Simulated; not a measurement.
# Neighbours in SrB₆, shell by shell

SrB₆, cubic, space group Pm3̄m (No. 221), a = 4.166 Å. The picture shows the structure after relaxing cell and atoms with PBE with D3(BJ) dispersion.

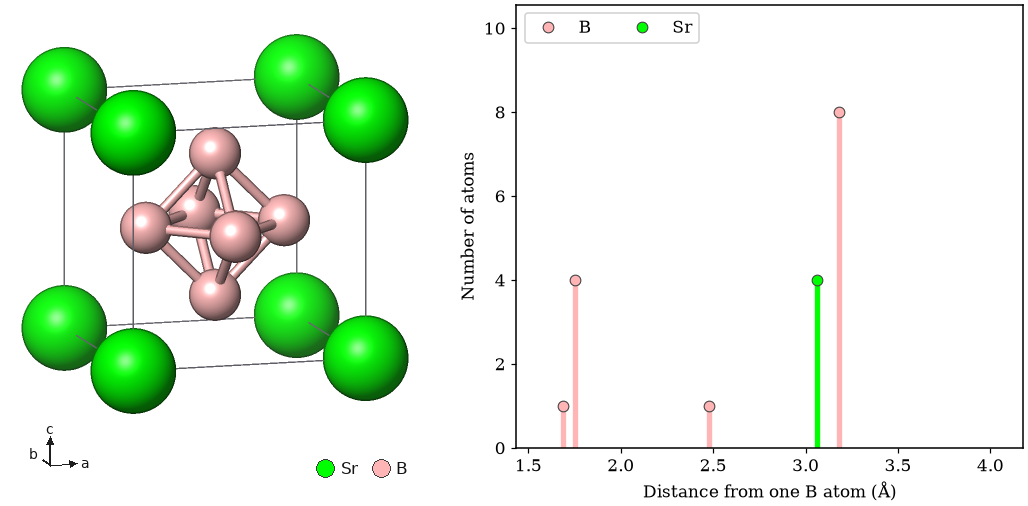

Counting outward from one B, the atoms come in shells: 1 B at 1.69 Å, 4 B at 1.75 Å, 1 B at 2.48 Å and 4 Sr at 3.06 Å. These are the distances at which a pair distribution function of the crystal peaks. The nearest atoms are B themselves.

| distance (Å) | element | atoms |
| --- | --- | --- |
| 1.689 | B | 1 |
| 1.752 | B | 4 |
| 2.477 | B | 1 |
| 3.064 | Sr | 4 |
| 3.179 | B | 8 |

Cost of the run (cell relaxation, PBE+D3(BJ), SrB6, 7 atoms, k-mesh 8×8×8, cutoff 420 eV): 4.4 s of wall time on 4 threads of Arm Neoverse V2, shared host.
